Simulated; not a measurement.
**C₃H₃Cl: one molecule under many settings**

Aim: run C₃H₃Cl under a spread of inputs, and see what each costs and gives.

Method: the settings change from run to run; program: unnamed code, Gaussian basis.

### 1 The relaxed structure

The geometry comes from an earlier relaxation with PBE0-D4 in a triple-zeta def2 set; it is a stationary point, not always the lowest conformer.

SMILES `C#CCCl`, 7 atoms, charge 0, spin multiplicity 1.

Atoms are counted from 1 here; the program's logs count them from 0.

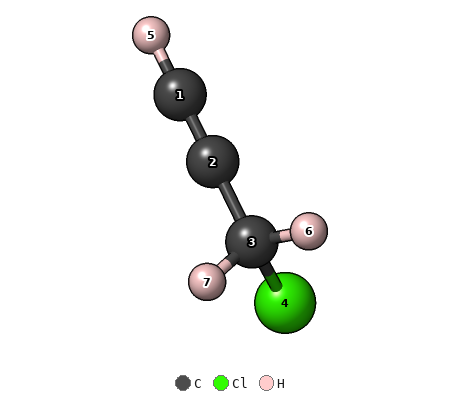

The structure; carbon dark grey, chlorine green, hydrogen pink; atoms are numbered from 1 in the order of the file.

### 2 B2GP-PLYP/6-31++G**

Set apart from the defaults: atoms shaken by 0.03 Å.

The input, in.yaml:

```yaml
crystal:
  periodic: [false, false, false]
  atoms:
    - {symbol: C, position_ang: [-1.581696, 0.383684, -0.720809]}
    - {symbol: C, position_ang: [-0.420730, 0.104118, -0.194358]}
    - {symbol: C, position_ang: [0.856242, -0.072719, 0.339488]}
    - {symbol: Cl, position_ang: [1.032657, -1.645875, 1.183562]}
    - {symbol: H, position_ang: [-2.565461, 0.522223, -1.041240]}
    - {symbol: H, position_ang: [1.580649, -0.067380, -0.537204]}
    - {symbol: H, position_ang: [1.171557, 0.757842, 0.947169]}
basis:
  gaussian: {orbitals: "6-31++G**"}
hamiltonian: {xc: {name: B2GP-PLYP}}
```

Launch:

```bash
$ dft run in.yaml --threads 2 --pin off --events-out ev --progress --plain --max-ram 4352MiB
```

What it wrote:

```text
Functional definition: B2GP-PLYP
  name "B2GP-PLYP"
  cite "Karton, Tarnopolsky, Lamère, Schatz & Martin, J. Phys. Chem. A 112, 12868 (2008) doi:10.1021/jp801805p"
  cite "Becke, Phys. Rev. A 38, 3098 (1988) doi:10.1103/PhysRevA.38.3098"
  cite "Lee, Yang & Parr, Phys. Rev. B 37, 785 (1988) doi:10.1103/PhysRevB.37.785"
  parameter a = 0.65
  parameter c = 0.36
  exchange = (1 - a)*b88_x + a*exact_x
  correlation = (1 - c)*lyp_c + c*(mp2_os + mp2_ss)
872 factors; integrals over basis functions are off by at most 9.0e-4 eV
mean field evaluation 1: about -15661.2591 eV, gradient 2.9e1 eV
mean field evaluation 2: about -15661.3459 eV, gradient 2.9e1 eV
mean field evaluation 4: about -15663.6490 eV, gradient 4.0e0 eV
mean field evaluation 8: about -15663.6932 eV, gradient 4.3e-1 eV
mean field evaluation 16: about -15663.6937 eV, gradient 7.2e-5 eV
mean field -15663.69367446 eV, -575.6301253034 hartree, gradient 4.0e-6 eV, S^2 0.000000; 0 other end points of the search recorded, 0 dependent functions left out
8 core orbitals not correlated: weight in the atoms' cores, before any rotation towards them, 1.000 or more for the frozen orbitals, at most 0.000 for the correlated occupied ones
reference -15663.69381428 eV, -575.6301304418 hartree; 11, 11 occupied and 79, 79 virtual orbitals, 872 factors
second order -17.41031947 eV of doubles, -0.00000000 eV of singles
Total energy: -15669.96152929 eV, -575.8604647200 hartree
```

Run time: 1.4 s. Hardware: 2 threads of INTEL XEON PLATINUM 8581C at 2.30GHz, shared host.

### 3 HF/6-31++G**

Set apart from the defaults: multiplicity 3.

The input, in.yaml:

```yaml
crystal:
  periodic: [false, false, false]
  atoms:
    - {symbol: C, position_ang: [-1.556153, 0.353719, -0.675550]}
    - {symbol: C, position_ang: [-0.459523, 0.152150, -0.234696]}
    - {symbol: C, position_ang: [0.865875, -0.074060, 0.288547]}
    - {symbol: Cl, position_ang: [0.994958, -1.635448, 1.154310]}
    - {symbol: H, position_ang: [-2.531093, 0.529143, -1.065163]}
    - {symbol: H, position_ang: [1.603957, -0.097304, -0.513225]}
    - {symbol: H, position_ang: [1.143280, 0.703702, 1.000077]}
basis:
  gaussian: {orbitals: "6-31++G**"}
magnetization: {spin_polarized: true, initial_magnetization: 2}
hamiltonian: {xc: {name: HF}}
output: {forces: true}
```

Launched as before.

What it wrote (excerpt; [...] marks lines left out):

```text
Functional definition: HF
  name "HF"
  cite "Fock, Z. Phys. 61, 126 (1930) doi:10.1007/BF01340294"
  parent pbe
[...]
875 factors; integrals over basis functions are off by at most 8.7e-4 eV
[...]
mean field -15635.48899242 eV, -574.5936223562 hartree, gradient 6.5e-6 eV, S^2 2.023141; 4 other end points of the search recorded, 0 dependent functions left out
[...]
reference -15635.48899242 eV, -574.5936223562 hartree; 20, 18 occupied and 78, 80 virtual orbitals, 875 factors
Total energy: -15635.48899242 eV, -574.5936223562 hartree
Atom 0 at    -1.556153     0.353719    -0.675550 Å, force   -11.192818     1.774231    -4.348338 eV/Å
Atom 1 at    -0.459523     0.152150    -0.234696 Å, force    11.473525    -1.221846     4.141573 eV/Å
Atom 2 at     0.865875    -0.074060     0.288547 Å, force    -0.581999     1.441556    -0.939907 eV/Å
Atom 3 at     0.994958    -1.635448     1.154310 Å, force     0.335414    -1.368995     0.826706 eV/Å
Atom 4 at    -2.531093     0.529143    -1.065163 Å, force     0.349611    -0.133584     0.176656 eV/Å
Atom 5 at     1.603957    -0.097304    -0.513225 Å, force    -0.255816    -0.134470     0.281741 eV/Å
Atom 6 at     1.143280     0.703702     1.000077 Å, force    -0.127916    -0.356892    -0.138430 eV/Å
Dipole moment:    -0.078229     0.447828    -0.260832 e Å
```

Run time: 5 s. Hardware: 2 threads of INTEL XEON PLATINUM 8581C at 2.30GHz, shared host; peak memory 0.26 GiB.

Largest force 12.259 eV/Å, dipole 2.52 D, ⟨S²⟩ 2.023.

### 4 PBE0/cc-pVTZ-DK

Set apart from the defaults: unrestricted orbitals, D3(BJ) with three-body dispersion, high accuracy.

in.yaml, as its differences from that of step 3:

```diff
@@ -11,5 +11,5 @@
 basis:
-  gaussian: {orbitals: "6-31++G**"}
-magnetization: {spin_polarized: true, initial_magnetization: 2}
-hamiltonian: {xc: {name: HF}}
-output: {forces: true}
+  gaussian: {orbitals: cc-pVTZ-DK}
+magnetization: {spin_polarized: true, initial_magnetization: 0}
+hamiltonian: {xc: {name: PBE0}, dispersion: d3bjatm}
+accuracy: high
```

The command is unchanged.

What it wrote:

```text
Functional definition: PBE0
  name "PBE0"
  cite "Adamo & Barone, J. Chem. Phys. 110, 6158 (1999) doi:10.1063/1.478522"
  cite "Perdew, Burke & Ernzerhof, Phys. Rev. Lett. 77, 3865 (1996) doi:10.1103/PhysRevLett.77.3865"
  parent pbe
  parameter a = 0.25
  parameter kappa = 0.804
  parameter beta = 0.06672455060314922
  exchange = (1 - a)*pbe_x(kappa = kappa, mu = beta*pi^2/3) + a*exact_x
  correlation = pbe_c(beta = beta)
2760 factors; integrals over basis functions are off by at most 4.7e-9 eV
mean field evaluation 1: about -15709.1463 eV, gradient 3.1e1 eV
mean field evaluation 2: about -15708.8178 eV, gradient 3.1e1 eV
mean field evaluation 4: about -15713.7289 eV, gradient 3.4e0 eV
mean field evaluation 8: about -15713.8569 eV, gradient 6.5e-2 eV
mean field evaluation 16: about -15713.8569 eV, gradient 7.5e-6 eV
mean field -15713.85694766 eV, -577.4735915917 hartree, gradient 8.0e-8 eV, S^2 0.000000; 0 other end points of the search recorded, 0 dependent functions left out
reference -15713.85695002 eV, -577.4735916784 hartree; 19, 19 occupied and 147, 147 virtual orbitals, 2760 factors
Total energy: -15713.97032973 eV, -577.4777583059 hartree
Relativity: scalar
```

Wall time 6.5 s (2 threads of INTEL XEON PLATINUM 8581C at 2.30GHz, shared host); peak memory 0.85 GiB.

⟨S²⟩ 0.000.

### 5 r2SCANh/6-31G

This run has D3(BJ) with three-body dispersion.

in.yaml, as its differences from that of step 4:

```diff
@@ -11,5 +11,3 @@
 basis:
-  gaussian: {orbitals: cc-pVTZ-DK}
-magnetization: {spin_polarized: true, initial_magnetization: 0}
-hamiltonian: {xc: {name: PBE0}, dispersion: d3bjatm}
-accuracy: high
+  gaussian: {orbitals: 6-31G}
+hamiltonian: {xc: {name: r2SCANh}, dispersion: d3bjatm}
```

Launched as before.

What it wrote (excerpt; [...] marks lines left out):

```text
Functional definition: r2SCANh
  name "r2SCANh"
  cite "Bursch, Neugebauer, Ehlert & Grimme, J. Chem. Phys. 156, 134105 (2022) doi:10.1063/5.0086040"
  cite "Furness, Kaplan, Ning, Perdew & Sun, J. Phys. Chem. Lett. 11, 8208 (2020) doi:10.1021/acs.jpclett.0c02405"
  cite "Furness, Kaplan, Ning, Perdew & Sun, J. Phys. Chem. Lett. 11, 9248 (2020) doi:10.1021/acs.jpclett.0c03077"
  parent r2scan
[...]
617 factors; integrals over basis functions are off by at most 1.8e-4 eV
[...]
mean field -15675.55782311 eV, -576.0661247244 hartree, gradient 2.8e-5 eV, S^2 0.000000; 0 other end points of the search recorded, 0 dependent functions left out
reference -15675.55782870 eV, -576.0661249302 hartree; 19, 19 occupied and 27, 27 virtual orbitals, 617 factors
Total energy: -15675.59514945 eV, -576.0674964425 hartree
```

Wall time 0.65 s (2 threads of INTEL XEON PLATINUM 8581C at 2.30GHz, shared host).

### 6 PBEsol/STO-3G

Options: relativity set to scalar, high accuracy.

in.yaml, as its differences from that of step 5:

```diff
@@ -11,3 +11,4 @@
 basis:
-  gaussian: {orbitals: 6-31G}
-hamiltonian: {xc: {name: r2SCANh}, dispersion: d3bjatm}
+  gaussian: {orbitals: STO-3G}
+hamiltonian: {xc: {name: PBEsol}, pseudopotentials: {relativity: scalar}}
+accuracy: high
```

Same command.

What it wrote:

```text
Functional definition: PBEsol
  name "PBEsol"
  cite "Perdew et al., Phys. Rev. Lett. 100, 136406 (2008) doi:10.1103/PhysRevLett.100.136406"
  cite "Perdew, Burke & Ernzerhof, Phys. Rev. Lett. 77, 3865 (1996) doi:10.1103/PhysRevLett.77.3865"
  parent pbesol
  exchange = pbesol_x
  correlation = pbesol_c
515 factors; integrals over basis functions are off by at most 1.3e-8 eV
mean field evaluation 1: about -15492.7012 eV, gradient 1.6e1 eV
mean field evaluation 2: about -15490.7828 eV, gradient 3.2e1 eV
mean field evaluation 4: about -15493.5482 eV, gradient 7.9e-1 eV
mean field evaluation 8: about -15493.4358 eV, gradient 1.2e-2 eV
mean field evaluation 16: about -15493.4358 eV, gradient 9.5e-9 eV
mean field -15493.43575196 eV, -569.3732620564 hartree, gradient 9.4e-9 eV, S^2 0.000000; 0 other end points of the search recorded, 0 dependent functions left out
reference -15493.43575411 eV, -569.3732621358 hartree; 19, 19 occupied and 8, 8 virtual orbitals, 515 factors
Total energy: -15493.43575411 eV, -569.3732621358 hartree
Relativity: scalar
```

Wall time 0.5 s (2 threads of INTEL XEON PLATINUM 8581C at 2.30GHz, shared host).

### 7 r2SCAN/cc-pVDZ

Options: a point charge of 1.00 e beside it, D3(BJ) dispersion.

in.yaml, as its differences from that of step 6:

```diff
@@ -11,4 +11,3 @@
 basis:
-  gaussian: {orbitals: STO-3G}
-hamiltonian: {xc: {name: PBEsol}, pseudopotentials: {relativity: scalar}}
-accuracy: high
+  gaussian: {orbitals: cc-pVDZ, point_charges: [{charge: 1.00, position_ang: [4.618, 0.104, -0.540]}]}
+hamiltonian: {xc: {name: r2SCAN}, dispersion: d3bj}
```

The command is unchanged.

What it wrote (excerpt; [...] marks lines left out):

```text
Warning: the engine holds no damping parameters fitted to this dispersion correction and functional, so the run takes those fitted to r2scan beside the three-body term, which d3bj leaves out (hamiltonian.dispersion, under Limitations)
Functional definition: r2SCAN
  name "r2SCAN"
  cite "Furness, Kaplan, Ning, Perdew & Sun, J. Phys. Chem. Lett. 11, 8208 (2020) doi:10.1021/acs.jpclett.0c02405"
  cite "Furness, Kaplan, Ning, Perdew & Sun, J. Phys. Chem. Lett. 11, 9248 (2020) doi:10.1021/acs.jpclett.0c03077"
  parent r2scan
[...]
978 factors; their error is unknown
[...]
mean field -15677.75148489 eV, -576.1467403081 hartree, gradient 4.3e-5 eV, S^2 0.000000; 0 other end points of the search recorded, 0 dependent functions left out
reference -15677.75149213 eV, -576.1467405742 hartree; 19, 19 occupied and 56, 56 virtual orbitals, 978 factors
Total energy: -15677.78711089 eV, -576.1480495396 hartree
```

Run time: 0.8 s. Hardware: 2 threads of INTEL XEON PLATINUM 8581C at 2.30GHz, shared host.

### 8 CCSDT/6-31G

This run has atoms shaken by 0.15 Å, a grid of angular degree 47.

The input, in.yaml:

```yaml
crystal:
  periodic: [false, false, false]
  atoms:
    - {symbol: C, position_ang: [-1.604173, 0.424298, -0.814542]}
    - {symbol: C, position_ang: [-0.388913, 0.180833, -0.409599]}
    - {symbol: C, position_ang: [0.759395, -0.419346, 0.050950]}
    - {symbol: Cl, position_ang: [0.983078, -1.576708, 1.143664]}
    - {symbol: H, position_ang: [-2.592150, 0.328194, -0.955434]}
    - {symbol: H, position_ang: [1.381183, -0.181920, -0.541084]}
    - {symbol: H, position_ang: [0.871631, 0.590657, 1.071961]}
basis:
  gaussian: {orbitals: 6-31G, final_grid: {core_spheres: 20, valence_spheres: 16, degree: 47}}
hamiltonian: {xc: {name: HF}}
correlation: {method: ccsdt}
```

The command is unchanged.

What it wrote (excerpt; [...] marks lines left out):

```text
Functional definition: HF
  name "HF"
  cite "Fock, Z. Phys. 61, 126 (1930) doi:10.1007/BF01340294"
  parent pbe
[...]
1044 factors; integrals over basis functions are off by at most 1.5e-7 eV
[...]
mean field -15632.86305430 eV, -574.4971209103 hartree, gradient 1.3e-6 eV, S^2 0.000000; 0 other end points of the search recorded, 0 dependent functions left out; unrestricted orbitals would lower it
8 core orbitals not correlated: weight in the atoms' cores, before any rotation towards them, 1.000 or more for the frozen orbitals, at most 0.000 for the correlated occupied ones
reference -15632.86305430 eV, -574.4971209103 hartree; 11, 11 occupied and 27, 27 virtual orbitals, 1044 factors
second order -8.95310596 eV of doubles, -0.00000000 eV of singles
cycle   1  -9.11174798 eV  change   -1.6e-1 eV  update   1.2e-1
[...]
cycle  17  -10.09503385 eV  change   -4.1e-7 eV  update   4.5e-7
Total energy: -15642.95808815 eV, -574.8681065616 hartree
```

Wall time 7 s (2 threads of INTEL XEON PLATINUM 8581C at 2.30GHz, shared host); peak memory 0.38 GiB.

T1 0.013.

### 9 revPBE/def2-SVP

Options: multiplicity 3.

The input, in.yaml:

```yaml
crystal:
  periodic: [false, false, false]
  atoms:
    - {symbol: C, position_ang: [-1.556153, 0.353719, -0.675550]}
    - {symbol: C, position_ang: [-0.459523, 0.152150, -0.234696]}
    - {symbol: C, position_ang: [0.865875, -0.074060, 0.288547]}
    - {symbol: Cl, position_ang: [0.994958, -1.635448, 1.154310]}
    - {symbol: H, position_ang: [-2.531093, 0.529143, -1.065163]}
    - {symbol: H, position_ang: [1.603957, -0.097304, -0.513225]}
    - {symbol: H, position_ang: [1.143280, 0.703702, 1.000077]}
basis:
  gaussian: {orbitals: def2-SVP}
magnetization: {spin_polarized: true, initial_magnetization: 2}
hamiltonian: {xc: {name: revPBE}}
output: {forces: true}
```

Launched as before.

What it wrote (excerpt; [...] marks lines left out):

```text
Functional definition: revPBE
  name "revPBE"
  cite "Zhang & Yang, Phys. Rev. Lett. 80, 890 (1998) doi:10.1103/PhysRevLett.80.890"
  cite "Perdew, Burke & Ernzerhof, Phys. Rev. Lett. 77, 3865 (1996) doi:10.1103/PhysRevLett.77.3865"
[...]
843 factors; their error is unknown
[...]
mean field -15665.71428904 eV, -575.7043815199 hartree, gradient 6.4e-7 eV, S^2 2.004299; 10 other end points of the search recorded, 0 dependent functions left out
[...]
reference -15665.71432339 eV, -575.7043827821 hartree; 20, 18 occupied and 55, 57 virtual orbitals, 843 factors
Total energy: -15665.71432339 eV, -575.7043827821 hartree
Atom 0 at    -1.556153     0.353719    -0.675550 Å, force   -10.569024     1.572170    -4.051806 eV/Å
Atom 1 at    -0.459523     0.152150    -0.234696 Å, force    12.184918    -1.641737     4.580575 eV/Å
Atom 2 at     0.865875    -0.074060     0.288547 Å, force    -1.957831     3.269976    -2.326484 eV/Å
Atom 3 at     0.994958    -1.635448     1.154310 Å, force     0.233659    -3.528601     1.938810 eV/Å
Atom 4 at    -2.531093     0.529143    -1.065163 Å, force    -0.523701     0.073357    -0.198601 eV/Å
Atom 5 at     1.603957    -0.097304    -0.513225 Å, force     0.454864    -0.114048    -0.427450 eV/Å
Atom 6 at     1.143280     0.703702     1.000077 Å, force     0.177115     0.368883     0.484956 eV/Å
Dipole moment:    -0.089744     0.292929    -0.182365 e Å
```

Wall time 4.1 s (2 threads of INTEL XEON PLATINUM 8581C at 2.30GHz, shared host).

Largest force 13.121 eV/Å, dipole 1.71 D, ⟨S²⟩ 2.004.

### 10 RPBE/def2-mTZVPP

Set apart from the defaults: charge +1, multiplicity 2.

in.yaml, as its differences from that of step 9:

```diff
@@ -11,5 +11,6 @@
 basis:
-  gaussian: {orbitals: def2-SVP}
-magnetization: {spin_polarized: true, initial_magnetization: 2}
-hamiltonian: {xc: {name: revPBE}}
+  gaussian: {orbitals: def2-mTZVPP}
+total_charge: 1
+magnetization: {spin_polarized: true, initial_magnetization: 1}
+hamiltonian: {xc: {name: RPBE}}
 output: {forces: true}
```

Same command.

What it wrote (excerpt; [...] marks lines left out):

```text
Functional definition: RPBE
  name "RPBE"
  cite "Hammer, Hansen & Nørskov, Phys. Rev. B 59, 7413 (1999) doi:10.1103/PhysRevB.59.7413"
  cite "Perdew, Burke & Ernzerhof, Phys. Rev. Lett. 77, 3865 (1996) doi:10.1103/PhysRevLett.77.3865"
[...]
988 factors; their error is unknown
[...]
mean field -15670.79694759 eV, -575.8911657761 hartree, gradient 6.3e-6 eV, S^2 0.751441; 7 other end points of the search recorded, 0 dependent functions left out
[...]
reference -15670.79697951 eV, -575.8911669493 hartree; 19, 18 occupied and 80, 81 virtual orbitals, 988 factors
Total energy: -15670.79697951 eV, -575.8911669493 hartree
Atom 0 at    -1.556153     0.353719    -0.675550 Å, force    -2.917062     0.561863    -1.185381 eV/Å
Atom 1 at    -0.459523     0.152150    -0.234696 Å, force     3.805235    -0.387880     1.363763 eV/Å
Atom 2 at     0.865875    -0.074060     0.288547 Å, force    -1.719901    -0.857112    -0.069540 eV/Å
Atom 3 at     0.994958    -1.635448     1.154310 Å, force     0.330566    -0.170378     0.190812 eV/Å
Atom 4 at    -2.531093     0.529143    -1.065163 Å, force    -0.524035     0.101713    -0.213752 eV/Å
Atom 5 at     1.603957    -0.097304    -0.513225 Å, force     0.648179     0.140132    -0.488379 eV/Å
Atom 6 at     1.143280     0.703702     1.000077 Å, force     0.377019     0.611663     0.402477 eV/Å
Dipole moment:    -0.281451     0.537589    -0.370277 e Å
```

Wall time 2.6 s (2 threads of INTEL XEON PLATINUM 8581C at 2.30GHz, shared host).

Largest force 4.061 eV/Å, ⟨S²⟩ 0.751.

### 11 The runs in one table

| level | charge | multiplicity | geometry | functions | energy (eV) | time |
| --- | --- | --- | --- | --- | --- | --- |
| B2GP-PLYP/6-31++G** | 0 | 1 | shaken | 98 | -15669.962 | 1.4 s |
| HF/6-31++G** | 0 | 3 | relaxed | 98 | -15635.489 | 5 s |
| PBE0/cc-pVTZ-DK | 0 | 1 | relaxed | 166 | -15713.970 | 6.5 s |
| r2SCANh/6-31G | 0 | 1 | relaxed | 46 | -15675.595 | 0.65 s |
| PBEsol/STO-3G | 0 | 1 | relaxed | 27 | -15493.436 | 0.5 s |
| r2SCAN/cc-pVDZ | 0 | 1 | relaxed, point charge | 75 | -15677.787 | 0.8 s |
| CCSDT/6-31G | 0 | 1 | shaken | 46 | -15642.958 | 7 s |
| revPBE/def2-SVP | 0 | 3 | relaxed | 75 | -15665.714 | 4.1 s |
| RPBE/def2-mTZVPP | 1 | 2 | relaxed | 99 | -15670.797 | 2.6 s |

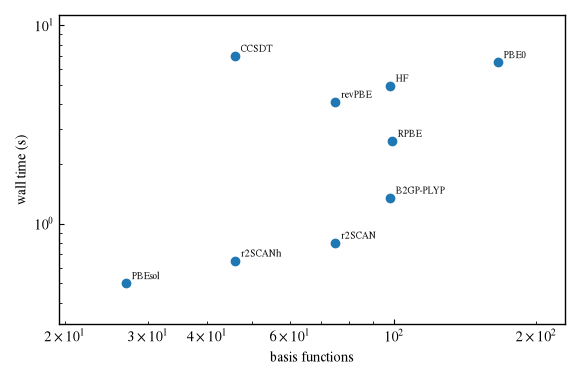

Wall time against the number of basis functions (shared host).

### 12 Summary of results

| quantity | value |
| --- | --- |
| runs | 9 |
| quickest | PBEsol/STO-3G, 0.5 s |
| slowest | CCSDT/6-31G, 7 s |
| spread of total energies, same state and geometry | 220.5 eV |

Run time spans a factor of 14, from PBEsol/STO-3G to CCSDT/6-31G. The jobs differ in tasks and options as well as level. The totals spread over 221 eV; they can't be compared across methods or bases. Some of these runs are scalar-relativistic and others not, which shifts the totals of all-electron atoms past neon by eV; core potentials, where a basis has them, take the core out of the total altogether.

Hardware used for the timed runs behind this: 2 threads of Intel Xeon Platinum 8581C. The machines were shared, and the program was a development build.
